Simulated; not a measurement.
# Is Yb (Fm-3m) a stable metal?, part 2 of 3

The plan: relax Yb (Fm-3m), check its phonons, and, if the lattice is stable, compute its Eliashberg function and ρ(T).

DFT PBE, scalar-relativistic, plane waves, PAW.

So far. Step 2 (Relaxing cell and atoms): The largest force is now zero by symmetry and the largest stress component 0.0062 GPa. Step 3 (Relaxation): The largest force is now zero by symmetry and the largest stress component 0.0062 GPa, small enough for phonons. The relaxed cell has a = 5.220 Å (conventional setting).

### Step 4. Phonons by linear response: q 2×2×2, k 6×6×6

Couplings are defined for a stable lattice alone, so phonons come first.

input.yaml

```yaml
crystal:
  lattice:
    - [0.0, 2.6097767791, 2.6097767791]
    - [2.6097767791, 0.0, 2.6097767791]
    - [2.6097767791, 2.6097767791, 0.0]
  atoms:
    - { symbol: Yb, position: [0.0, 0.0, 0.0] }
kpoints:
  mp_grid: { grid: [6, 6, 6] }
hamiltonian:
  xc: pbe
scf:
  occupations: { method: methfessel_paxton, width: 0.2 }
output:
  eigenvalues: true
phonons:
  method: dfpt
  qmesh: [2, 2, 2]
  temperatures: { t_max: 1000, t_step: 50 }
  qpath:
    path:
      - [[0.0, 0.0, 0.0], [0.5, 0.0, 0.5], [0.625, 0.25, 0.625]]
      - [[0.375, 0.375, 0.75], [0.0, 0.0, 0.0], [0.5, 0.5, 0.5], [0.5, 0.25, 0.75], [0.5, 0.0, 0.5]]
    npoints: 10
```

Run with:

```sh
dft run input.yaml --threads 4 --pin off --max-ram 10240MiB --backend cpu --events-out ev --progress --plain --runs-dir out
```

Numbers of over 12 decimals in the logs are rounded to 6 here.

Log:

```text
[...]
Crystal: 1 atoms, lattice volume = 35.550 Å³
Basis set: ecut = 420 eV, 725 PW (Γ), exchange–correlation on 50×50×50 points (8 copies of the dense FFT grid, shifted against one another)
Bands: 16, of which v1, the nominal top of the filled ones, is band 12 counted from 1 (11 counted from 0)
Symmetry: 48 space group operations
k-points: 16 of 216
[...]
SCF iter   1: F=—  HF=-13795.025448 eV  |F-HF|=—  |Δ(HF+E_count)|=         —  Δρ=3.12e-2  dr2=2.65e-1  ethr=3.10e-3  ⟨swp⟩=4.8  Hψ=1172  notcnv=0
[...]
SCF iter  11: F=-13794.958178 eV  HF=-13794.958178 eV  |F-HF|=1.82e-12  |Δ(HF+E_count)|=  1.84e-10  S|Δr|=    0.00e0  Δρ=9.01e-8  dr2=7.91e-13  ethr=1.00e-12  ⟨swp⟩=6.4  Hψ=1641  notcnv=0
SCF 1 converged in 11 iterations: F = -13794.958178 eV  dr2 = 7.91e-13
[...]
NSCF: frozen V_eff on 16 k-points
[...]
DFPT response loops at q = (0, 0, 0) (fractional): preconditioner auto → Kerker (q_TF=auto, 2.555 Å⁻¹) (partly filled bands, converged f_vac=0.000); β = 1.00, the filter's whole step (`scf.mixing.beta` (0.50) is not read by the response loops under this deck's `scf.mixing.preconditioner`; to damp them name `kerker` or `kerker_dos`, under which they read `scf.mixing.beta`, and type it under 1.00, their step now; both keys bind the ground state too); Broyden in place of MSR1
[...]
SCF converged after 11 iterations
Stability not checked: this state was not tested for a lower state beside it, because cold or Methfessel-Paxton smearing, or corrected tetrahedra, fill the levels in a way that the test cannot read (fill_not_monotonic; see scf.lower_state_search)
Free energy (F): -13794.958178 eV
[...]
Internal energy: -13795.074918 eV  (E = F + TS)
E sigma→0 (E₀):  -13794.987363 eV
Entropy (-TS):   0.116740 eV (116.740 meV/atom)
Fermi energy:    10.732598 eV
Step filling:    the computed levels leave a gap of 0.0431 eV = 0.2 smearing widths at the electron count; against every level under it full and every level over it empty, smearing changes F+E_penalty+E_count by +44.809 meV and its σ→0 estimate by +15.624 meV
[...]
--- Band table (eV; the first three rows and the last of 16) ---
  k-point 0: bands = [... 8 lower, 10.4971, 10.6060, 10.6060, 10.6060, 13.7008, 13.7008, 13.7008, 15.8631]
  k-point 1: bands = [... 8 lower, 10.5120, 10.5736, 10.5736, 10.6069, 12.9593, 13.9467, 13.9467, 15.6190]
  k-point 2: bands = [... 8 lower, 10.5125, 10.5607, 10.5607, 10.6088, 11.8139, 13.7399, 13.7399, 16.4123]
  k-point 15: bands = [... 8 lower, 10.5100, 10.5337, 10.5823, 10.6672, 11.2417, 12.0461, 14.4348, 17.9325]
--- Phonons (Γ-DFPT): 1 representative perturbation + reference (Σ response iterations 3) ---
  ASR residual: 9.842e-6 → 0.000e0 eV/Å²; symmetrization residual: 1.625e-10 eV/Å²
  ASR residual per site (eV/Å²): 9.84e-6
  Γ frequencies (cm⁻¹): 0.00 0.00 0.00
--- Phonons (arbitrary-q DFPT): 3 irreducible q on the 2×2×2 mesh ---
  q = [0.0000, 0.0000, 0.0000] (star 1, of the zone-centre solve; hermiticity 1.01e-7, symmetrization 1.65e-5): 0.00 0.00 0.00
  q = [0.0000, 0.0000, -0.5000] (star 4, 1 solved perturbation on 68 of 216 k-point pairs; hermiticity 4.87e-13, symmetrization 8.02e-12): 44.44 44.44 84.02
  q = [0.0000, -0.5000, -0.5000] (star 3, 2 solved perturbations in 76 linear systems a pass and spin channel, the states on 46 of 216 k-point pairs; hermiticity 1.26e-12, symmetrization 1.09e-12): 69.72 69.72 89.09
  sum rule: each row above includes the acoustic sum rule's correction from the zone centre's row sums; it moved no ω² by more than (0.12 cm⁻¹)²
  mesh force constants: q→R imaginary residual 0.00e0; ASR residual 9.842e-6 → 0.000e0 eV/Å²; symmetrization residual 2.665e-15 eV/Å²
  interpolated dispersion: 62 rows × 3 modes
  density of states and harmonic sums: on the 20×20×20 q-mesh, interpolated from the force constants of a 2×2×2 supercell (no non-analytic term)
  largest difference from the sums on the solved wave vectors: F 9.47e-2 eV, S 1.27e-4 and C_V 3.23e-5 eV/K
  zero-point energy: 0.011442 eV/cell   skipped modes (ω ≤ 0): 3   left out of the sums: 1.25e-4 of the cell's modes: C_V's classical limit lies that fraction below 3 k_B per atom; for a crystal, a wire or a layer, F and S can be off by more, and a phonons.interpolated_qmesh denser along its periods is the remedy for the sampling
```

It took 3.9 s on 4 threads of Arm Neoverse V2, shared host; peak memory 0.47 GiB; 14 s of CPU time.

Numbers from this step:

```yaml
gap_by_band_count: 0.04308 eV
metallic_on_mesh: yes
gap_on_the_k_mesh: 0 eV
zero_point_energy: 0.01144 eV/cell
share_of_imaginary_modes_in_the_plain_interpolation_between_solved_wavevectors: 0
highest_frequency_solved_or_plainly_interpolated: 89.1 cm⁻¹
debye_temperature_second_moment: 118 K
```

Solved on the 2×2×2 mesh alone; all other wavevectors are interpolated. Phonon branches along the path, in cm⁻¹:

```csv
point,branch 1,branch 2,branch 3
Γ,0,0,0
X,70,70,89
U,64,76,82
jump to K,64,76,82
Γ,0,0,0
L,44,44,84
W,68,78,78
X,70,70,89
```

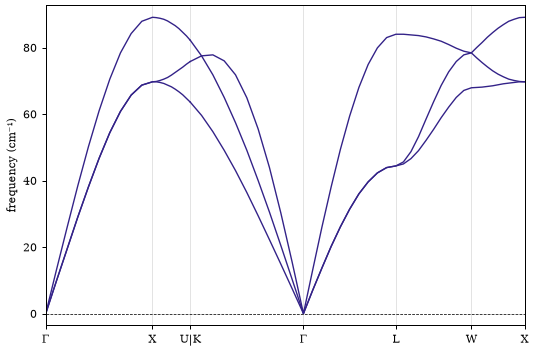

Phonon branches along the path.

Lowest modes at the softest wavevector of the mesh. Modes at q = (0.000, 0.500, 0.000):

```csv
mode,frequency (cm⁻¹)
1,44.4
2,44.4
3,84.0
```

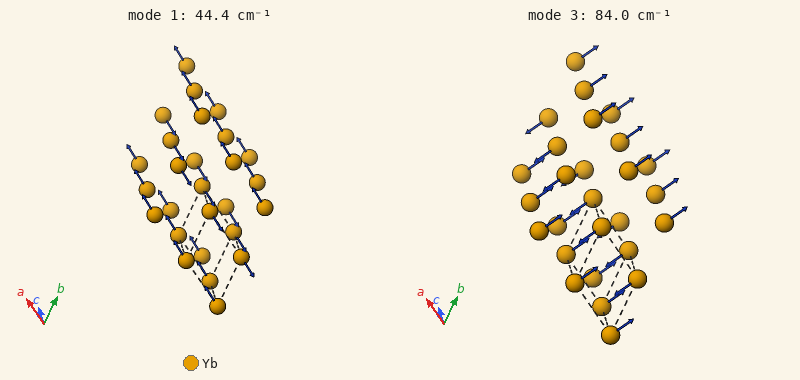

Displacement patterns of modes 1 and 3 at q = (0.000, 0.500, 0.000); arrows are exaggerated. 2×2×2 cells are drawn. The axes are those of the cell as run, not the conventional ones. Some periodic images of atoms are drawn too.

Phonopy on the run's constants, 19x19x19 mesh, Gaussian sigma 2.0 cm⁻¹. Modes, Yb against wavenumber; read off at these points:

| wavenumber (cm⁻¹) | modes, Yb (1/cm⁻¹/cell) |
| --- | --- |
| -5.0 | 1.4e-6 |
| 0.0 | 9.0e-5 |
| 5.0 | 2.7e-4 |
| 10.0 | 0.00108 |
| 15.0 | 0.00318 |
| 20.0 | 0.00478 |
| 25.0 | 0.00781 |
| 30.0 | 0.0117 |
| 35.0 | 0.0186 |
| 40.0 | 0.0271 |
| 45.0 | 0.0447 |
| 50.0 | 0.0530 |
| 55.0 | 0.0578 |
| 60.0 | 0.0640 |
| 65.0 | 0.0690 |
| 65.7 | 0.0691 |
| 70.0 | 0.0592 |
| 75.0 | 0.0525 |
| 80.0 | 0.0822 |
| 81.1 | 0.0873 |
| 85.0 | 0.0390 |
| 90.0 | 0.00290 |
| 95.0 | 1.1e-5 |
| 100.0 | 0 |

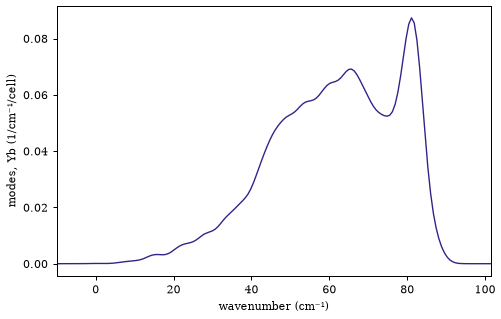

Modes, Yb against wavenumber.

Among the solved wavevectors the lowest mode, translations apart, is 44.4 cm⁻¹, so these are real on this k mesh.

### Step 5. Electron–phonon run: q 2×2×2, k 6×6×6, scattering 8×8×8

A first run on coarse meshes.

input.yaml, as its differences from that of step 4:

```diff
@@ -24 +24,6 @@
     npoints: 10
+  electrical_resistivity:
+    mesh: [8, 8, 8]
+    temperatures: [20.0, 50.0, 80.0, 100.0, 150.0, 200.0, 273.0, 300.0, 400.0, 500.0, 600.0, 800.0]
+  superconductivity: { mesh: [8, 8, 8], eliashberg_equations: false }
+  electron_occupations: "off"
```

Log:

```text
[the first part of the log is left out]
  E_local      = -6267.571526  (includes V_loc(G=0)·N_el)
  E_nonlocal   = 552.164254
  E_hartree    = 2727.431180
  E_xc         = -162.729755
  E_vxc        = -202.577862  (∫ρ·V_xc dr)
  E_paw        = -7355.298750  (= ΣΔE_a)
  E_vpaw       = 114.372346  (= ΣTr[D̂ρ^β])
  E_aug_tail   = 0.000003  (compensation charges beyond the density's cutoff)
  E_ewald      = -3642.815742
  E_smearing   = 0.116740  (= −TS)
  E_closure    = 0.000000  (closes the sum)
  Σ components = -13794.958178   (vs F -13794.958178, Δ=0.00e0)
--- Band table (eV; the first three rows and the last of 16) ---
  k-point 0: bands = ["-40.7367", "-12.9641", "-12.9641", "-12.9641", "5.5973", "10.4231", "10.4971", "10.4971", "10.4971", "10.6060", "10.6060", "10.6060", "13.7008", "13.7008", "13.7008", "15.8631"]
  k-point 1: bands = ["-40.7323", "-13.0564", "-12.9763", "-12.9763", "6.2319", "10.4289", "10.4857", "10.5120", "10.5120", "10.5736", "10.5736", "10.6069", "12.9593", "13.9467", "13.9467", "15.6190"]
  k-point 2: bands = ["-40.7234", "-13.2350", "-13.0006", "-13.0006", "7.8040", "10.4441", "10.4708", "10.5125", "10.5125", "10.5607", "10.5607", "10.6088", "11.8139", "13.7399", "13.7399", "16.4123"]
  k-point 15: bands = ["-40.7132", "-13.2492", "-13.1462", "-13.0968", "10.1680", "10.4840", "10.5002", "10.5020", "10.5100", "10.5337", "10.5823", "10.6672", "11.2417", "12.0461", "14.4348", "17.9325"]
--- Phonons (Γ-DFPT): 1 representative perturbation + reference (Σ response iterations 4) ---
  ASR residual: 1.199e-5 → 0.000e0 eV/Å²; symmetrization residual: 1.625e-10 eV/Å²
  ASR residual per site (eV/Å²): 1.20e-5
  Γ frequencies (cm⁻¹): 0.00 0.00 0.00
--- Phonons (arbitrary-q DFPT): 3 irreducible q on the 2×2×2 mesh ---
  q = [0.0000, 0.0000, 0.0000] (star 1, of the zone-centre solve; hermiticity 8.33e-8, symmetrization 1.36e-5): -0.00 0.00 0.00
  q = [0.0000, 0.0000, -0.5000] (star 4, 1 solved perturbation on 68 of 216 k-point pairs; hermiticity 4.87e-13, symmetrization 9.06e-12): 44.44 44.44 84.02
  q = [0.0000, -0.5000, -0.5000] (star 3, 2 solved perturbations in 76 linear systems a pass and spin channel, the states on 46 of 216 k-point pairs; hermiticity 1.11e-12, symmetrization 1.16e-12): 69.72 69.72 89.09
  sum rule: each row above includes the acoustic sum rule's correction from the zone centre's row sums; it moved no ω² by more than (0.14 cm⁻¹)²
  mesh force constants: q→R imaginary residual 0.00e0; ASR residual 1.199e-5 → 0.000e0 eV/Å²; symmetrization residual 1.776e-15 eV/Å²
  interpolated dispersion: 62 rows × 3 modes
  density of states and harmonic sums: on the 20×20×20 q-mesh, interpolated from the force constants of a 2×2×2 supercell (no non-analytic term)
  largest difference from the sums on the solved wave vectors: F 9.47e-2 eV, S 1.27e-4 and C_V 3.23e-5 eV/K
  zero-point energy: 0.011442 eV/cell   skipped modes (ω ≤ 0): 3   left out of the sums: 1.25e-4 of the cell's modes: C_V's classical limit lies that fraction below 3 k_B per atom; for a crystal, a wire or a layer, F and S can be off by more, and a phonons.interpolated_qmesh denser along its periods is the remedy for the sampling
Error: electrical resistivity: no band crosses the Fermi level on the mesh, and what is asked for on it is of metals alone: remove phonons.electrical_resistivity and phonons.superconductivity, or, if the crystal is a metal, choose a denser mesh (phonons.electrical_resistivity.mesh and phonons.superconductivity.mesh)
The harmonic force constants that this run solved are whole in <dir>
```

Run time: 5.3 s. Hardware: 4 threads; peak memory 0.47 GiB.

The run ended with an error.

The program's message: “electrical resistivity: no band crosses the Fermi level on the mesh, and what is asked for on it is of metals alone: remove phonons.electrical_resistivity and phonons.superconductivity, or, if the cry …”

No band crosses the Fermi level on this mesh, so there is nothing to scatter: at this level the crystal is a semimetal or has a gap.

### Step 6. Resistivity: q 2×2×2, k 8×8×8, scattering 12×12×12

The next rung changes the k mesh of the density and its response; the scattering mesh, which samples the Fermi surface.

input.yaml, the sections that differ from step 5:

```yaml
kpoints:
  mp_grid: { grid: [8, 8, 8] }
phonons:
  method: dfpt
  qmesh: [2, 2, 2]
  temperatures: { t_max: 1000, t_step: 50 }
  qpath:
    path:
      - [[0.0, 0.0, 0.0], [0.5, 0.0, 0.5], [0.625, 0.25, 0.625]]
      - [[0.375, 0.375, 0.75], [0.0, 0.0, 0.0], [0.5, 0.5, 0.5], [0.5, 0.25, 0.75], [0.5, 0.0, 0.5]]
    npoints: 10
  electrical_resistivity:
    mesh: [12, 12, 12]
    temperatures: [20.0, 50.0, 80.0, 100.0, 150.0, 200.0, 273.0, 300.0, 400.0, 500.0, 600.0, 800.0]
  superconductivity: { mesh: [12, 12, 12] }
# crystal, hamiltonian, scf, output: as in step 5
```

Log:

```text
[the first part of the log is left out]
  E_local      = -6267.184882  (includes V_loc(G=0)·N_el)
  E_nonlocal   = 552.117385
  E_hartree    = 2727.101661
  E_xc         = -162.730645
  E_vxc        = -202.578550  (∫ρ·V_xc dr)
  E_paw        = -7355.239780  (= ΣΔE_a)
  E_vpaw       = 114.481056  (= ΣTr[D̂ρ^β])
  E_aug_tail   = 0.000003  (compensation charges beyond the density's cutoff)
  E_ewald      = -3642.815742
  E_smearing   = 0.106614  (= −TS)
  E_closure    = -0.000000  (closes the sum)
  Σ components = -13794.975969   (vs F -13794.975969, Δ=0.00e0)
--- Band table (eV; the first three rows and the last of 29) ---
  k-point 0: bands = ["-40.7495", "-12.9757", "-12.9757", "-12.9757", "5.5970", "10.4082", "10.4847", "10.4847", "10.4847", "10.5923", "10.5923", "10.5923", "13.6954", "13.6954", "13.6954", "15.8566"]
  k-point 1: bands = ["-40.7469", "-13.0299", "-12.9828", "-12.9828", "5.9602", "10.4115", "10.4780", "10.4934", "10.4934", "10.5723", "10.5723", "10.5929", "13.2369", "13.8640", "13.8640", "15.6661"]
  k-point 2: bands = ["-40.7407", "-13.1580", "-13.0000", "-13.0000", "6.9503", "10.4230", "10.4629", "10.5100", "10.5100", "10.5400", "10.5400", "10.5942", "12.3570", "13.9357", "13.9357", "15.8057"]
  k-point 28: bands = ["-40.7260", "-13.2093", "-13.2093", "-13.1092", "10.3754", "10.4401", "10.4887", "10.4887", "10.5063", "10.5063", "10.5669", "10.8283", "11.6126", "11.6126", "13.6871", "17.9265"]
--- Phonons (Γ-DFPT): 1 representative perturbation + reference (Σ response iterations 4) ---
  ASR residual: 6.152e-5 → 0.000e0 eV/Å²; symmetrization residual: 1.870e-11 eV/Å²
  ASR residual per site (eV/Å²): 6.15e-5
  Γ frequencies (cm⁻¹): 0.00 0.00 0.00
--- Phonons (arbitrary-q DFPT): 3 irreducible q on the 2×2×2 mesh ---
  q = [0.0000, 0.0000, 0.0000] (star 1, of the zone-centre solve; hermiticity 1.64e-8, symmetrization 3.02e-7): -0.00 -0.00 0.00
  q = [0.0000, 0.0000, -0.5000] (star 4, 1 solved perturbation on 150 of 512 k-point pairs; hermiticity 3.85e-13, symmetrization 4.33e-12): 45.31 45.31 83.92
  q = [0.0000, -0.5000, -0.5000] (star 3, 2 solved perturbations in 154 linear systems a pass and spin channel, the states on 95 of 512 k-point pairs; hermiticity 4.29e-13, symmetrization 3.04e-12): 70.20 70.20 90.19
  sum rule: each row above includes the acoustic sum rule's correction from the zone centre's row sums; it moved no ω² by more than (0.31 cm⁻¹)²
  mesh force constants: q→R imaginary residual 0.00e0; ASR residual 6.152e-5 → 0.000e0 eV/Å²; symmetrization residual 2.665e-15 eV/Å²
  interpolated dispersion: 62 rows × 3 modes
  density of states and harmonic sums: on the 20×20×20 q-mesh, interpolated from the force constants of a 2×2×2 supercell (no non-analytic term)
  largest difference from the sums on the solved wave vectors: F 9.47e-2 eV, S 1.27e-4 and C_V 3.23e-5 eV/K
  zero-point energy: 0.011541 eV/cell   skipped modes (ω ≤ 0): 3   left out of the sums: 1.25e-4 of the cell's modes: C_V's classical limit lies that fraction below 3 k_B per atom; for a crystal, a wire or a layer, F and S can be off by more, and a phonons.interpolated_qmesh denser along its periods is the remedy for the sampling
Error: electrical resistivity: no band crosses the Fermi level on the mesh, and what is asked for on it is of metals alone: remove phonons.electrical_resistivity and phonons.superconductivity, or, if the crystal is a metal, choose a denser mesh (phonons.electrical_resistivity.mesh and phonons.superconductivity.mesh)
The harmonic force constants that this run solved are whole in <dir>
```

Elapsed: 9.4 s, on 4 threads; peak memory 0.54 GiB.

The run ended with an error.

The program's message: “electrical resistivity: no band crosses the Fermi level on the mesh, and what is asked for on it is of metals alone: remove phonons.electrical_resistivity and phonons.superconductivity, or, if the cry …”

No band crosses the Fermi level on this mesh, so there is nothing to scatter: at this level the crystal is a semimetal or has a gap.

### Step 7. Electron–phonon run: q 3×3×3, k 9×9×9, scattering 16×16×16

The next rung changes the q mesh, which sets the reach of the force constants and couplings; the k mesh of the density and its response; the scattering mesh, which samples the Fermi surface.

input.yaml, the sections that differ from step 6:

```yaml
kpoints:
  mp_grid: { grid: [9, 9, 9] }
phonons:
  method: dfpt
  qmesh: [3, 3, 3]
  temperatures: { t_max: 1000, t_step: 50 }
  qpath:
    path:
      - [[0.0, 0.0, 0.0], [0.5, 0.0, 0.5], [0.625, 0.25, 0.625]]
      - [[0.375, 0.375, 0.75], [0.0, 0.0, 0.0], [0.5, 0.5, 0.5], [0.5, 0.25, 0.75], [0.5, 0.0, 0.5]]
    npoints: 10
  electrical_resistivity:
    mesh: [16, 16, 16]
    temperatures: [20.0, 50.0, 80.0, 100.0, 150.0, 200.0, 273.0, 300.0, 400.0, 500.0, 600.0, 800.0]
  superconductivity: { mesh: [16, 16, 16] }
# crystal, hamiltonian, scf, output: as in step 6
```

Log:

```text
[the first part of the log is left out]
  E_nonlocal   = 552.135072
  E_hartree    = 2727.212679
  E_xc         = -162.730450
  E_vxc        = -202.578436  (∫ρ·V_xc dr)
  E_paw        = -7355.261892  (= ΣΔE_a)
  E_vpaw       = 114.439578  (= ΣTr[D̂ρ^β])
  E_aug_tail   = 0.000003  (compensation charges beyond the density's cutoff)
  E_ewald      = -3642.815742
  E_smearing   = 0.109654  (= −TS)
  E_closure    = 0.000000  (closes the sum)
  Σ components = -13794.971750   (vs F -13794.971750, Δ=0.00e0)
--- Band table (eV; the first three rows and the last of 35) ---
  k-point 0: bands = ["-40.7453", "-12.9719", "-12.9719", "-12.9719", "5.5970", "10.4129", "10.4889", "10.4889", "10.4889", "10.5968", "10.5968", "10.5968", "13.6973", "13.6973", "13.6973", "15.8588"]
  k-point 1: bands = ["-40.7432", "-13.0153", "-12.9776", "-12.9776", "5.8853", "10.4154", "10.4835", "10.4959", "10.4959", "10.5806", "10.5806", "10.5972", "13.3243", "13.8366", "13.8366", "15.6963"]
  k-point 2: bands = ["-40.7380", "-13.1231", "-12.9920", "-12.9920", "6.6888", "10.4242", "10.4705", "10.5121", "10.5121", "10.5490", "10.5490", "10.5983", "12.5562", "13.9694", "13.9694", "15.6897"]
  k-point 34: bands = ["-40.7222", "-13.2277", "-13.1828", "-13.0956", "10.3297", "10.4416", "10.4928", "10.4946", "10.5107", "10.5111", "10.5724", "10.7506", "11.5032", "11.6138", "14.0386", "17.3819"]
--- Phonons (Γ-DFPT): 1 representative perturbation + reference (Σ response iterations 4) ---
  ASR residual: 1.431e-6 → 0.000e0 eV/Å²; symmetrization residual: 1.758e-11 eV/Å²
  ASR residual per site (eV/Å²): 1.43e-6
  Γ frequencies (cm⁻¹): 0.00 0.00 0.00
--- Phonons (arbitrary-q DFPT): 4 irreducible q on the 3×3×3 mesh ---
  q = [0.0000, 0.0000, 0.0000] (star 1, of the zone-centre solve; hermiticity 6.71e-7, symmetrization 1.23e-5): 0.00 0.00 0.00
  q = [0.0000, 0.0000, 0.3333] (star 8, 1 solved perturbation on 405 of 729 k-point pairs; hermiticity 1.16e-12, symmetrization 2.29e-11): 37.83 37.83 73.77
  q = [0.0000, 0.3333, 0.3333] (star 6, 2 solved perturbations in 360 linear systems a pass and spin channel, the states on 225 of 729 k-point pairs; hermiticity 8.69e-13, symmetrization 1.90e-12): 60.36 60.36 74.45
  q = [0.0000, 0.3333, -0.3333] (star 12, 2 solved perturbations in 630 linear systems a pass and spin channel, the states on 405 of 729 k-point pairs; hermiticity 5.52e-13, symmetrization 3.22e-12): 55.34 75.32 79.30
  sum rule: each row above includes the acoustic sum rule's correction from the zone centre's row sums; it moved no ω² by more than (0.05 cm⁻¹)²
  mesh force constants: q→R imaginary residual 0.00e0; ASR residual 1.431e-6 → 0.000e0 eV/Å²; symmetrization residual 8.882e-16 eV/Å²
  interpolated dispersion: 62 rows × 3 modes
  density of states and harmonic sums: on the 21×21×21 q-mesh, interpolated from the force constants of a 3×3×3 supercell (no non-analytic term)
  largest difference from the sums on the solved wave vectors: F 3.24e-2 eV, S 4.19e-5 and C_V 9.55e-6 eV/K
  zero-point energy: 0.011362 eV/cell   skipped modes (ω ≤ 0): 3   left out of the sums: 1.08e-4 of the cell's modes: C_V's classical limit lies that fraction below 3 k_B per atom; for a crystal, a wire or a layer, F and S can be off by more, and a phonons.interpolated_qmesh denser along its periods is the remedy for the sampling
Error: electrical resistivity: no band crosses the Fermi level on the mesh, and what is asked for on it is of metals alone: remove phonons.electrical_resistivity and phonons.superconductivity, or, if the crystal is a metal, choose a denser mesh (phonons.electrical_resistivity.mesh and phonons.superconductivity.mesh)
The harmonic force constants that this run solved are whole in <dir>
```

Run time: 61 s. Hardware: 4 threads; peak memory 2.4 GiB.

The run ended with an error.

The program's message: “electrical resistivity: no band crosses the Fermi level on the mesh, and what is asked for on it is of metals alone: remove phonons.electrical_resistivity and phonons.superconductivity, or, if the cry …”

No band crosses the Fermi level on this mesh, so there is nothing to scatter: at this level the crystal is a semimetal or has a gap.

(Part 2 of 3 ends here.)

[Logs are printed without paths, hosts, clocks, repeated set-up lines and the standing remarks that a program may print on its own settings, such as how far it seeks lower states.]

[Hosts, paths, dates, database ids (printed as entryN), source tags and the programs' standing remarks are cut or masked in the printed files.]
